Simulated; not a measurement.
What is the Fermi surface of Tc$_{3}$Ge (Fm-3m)?

```yaml
crystal:
  lattice:
    - [0.00000, 3.05695, 3.05695]
    - [3.05695, 0.00000, 3.05695]
    - [3.05695, 3.05695, 0.00000]
  atoms:
    - { symbol: Tc, position: [0.25000, 0.25000, 0.25000] }
    - { symbol: Tc, position: [0.75000, 0.75000, 0.75000] }
    - { symbol: Tc, position: [0.50000, 0.50000, 0.50000] }
    - { symbol: Ge, position: [0.00000, 0.00000, 0.00000] }
```

Theory: DFT LDA, scalar-relativistic, plane waves, PAW; levels and slopes on a dense k mesh at the converged density. Started with collinear moments, which vanished: the result is non-magnetic and both spins have the same bands. Mesh 34×34×34, interpolated with the band slopes. Unrelaxed database geometry (residual pressure −11 GPa). Sheets, masses and frequencies are those of this strained cell. The cell comes from a database of computed structures, not from a measurement.

Five bands cross the Fermi level; this is a three-dimensional metal. The density of states at the Fermi level is 4.3 states/eV per primitive cell. The intraband plasma frequency is 4.6 eV in all directions.

Band 27: one hole pocket centred at Γ (2.0 % of the zone); weight Tc (90 %) and Ge (10 %).
Band 28: one hole pocket centred at Γ (2.9 % of the zone); weight Tc (91 %) and Ge (9 %).
Band 29: one hole pocket centred at Γ (5.7 % of the zone); weight Tc (94 %).
Band 30: six hole pockets in a ring or shell around points on the Γ–X line (each 0.20 % of the zone), only 30 meV deep, a sheet that is open in all directions, neither an electron nor a hole pocket (the band is filled at X and empty at Γ and L) and specks under 0.04 % of the zone, which the mesh doesn't resolve and which may come from the interpolation; mean Fermi speed 3.0 × 10⁵ m/s.
Band 31: twelve electron pockets centred at K (each 0.30 % of the zone).
A pocket cut by a face of the zone is counted once with the part on the opposite face.
Weights are shares of the states' density in the atoms' Voronoi cells.
The shape of the surface of band 30 changes its kind within 0.04 eV of this level, so small parts may appear, vanish, join or separate.

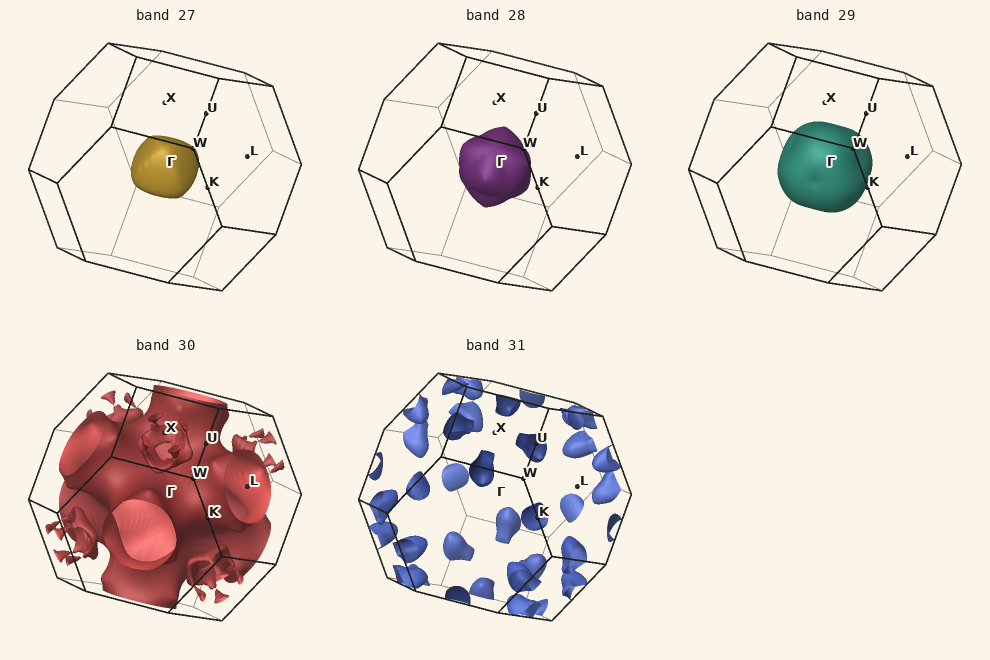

Each panel holds one band. The brighter face of a sheet looks towards empty states.

Spin-orbit coupling is left out; with Tc it can split, shift or remove sheets. Necks and pockets thinner than about two mesh steps aren't resolved, so separate pockets may in truth be joined.

Time for the whole run: 2.9 min on 1 thread of Arm Neoverse V2, with other jobs on the host, peak memory 1.8 GiB.
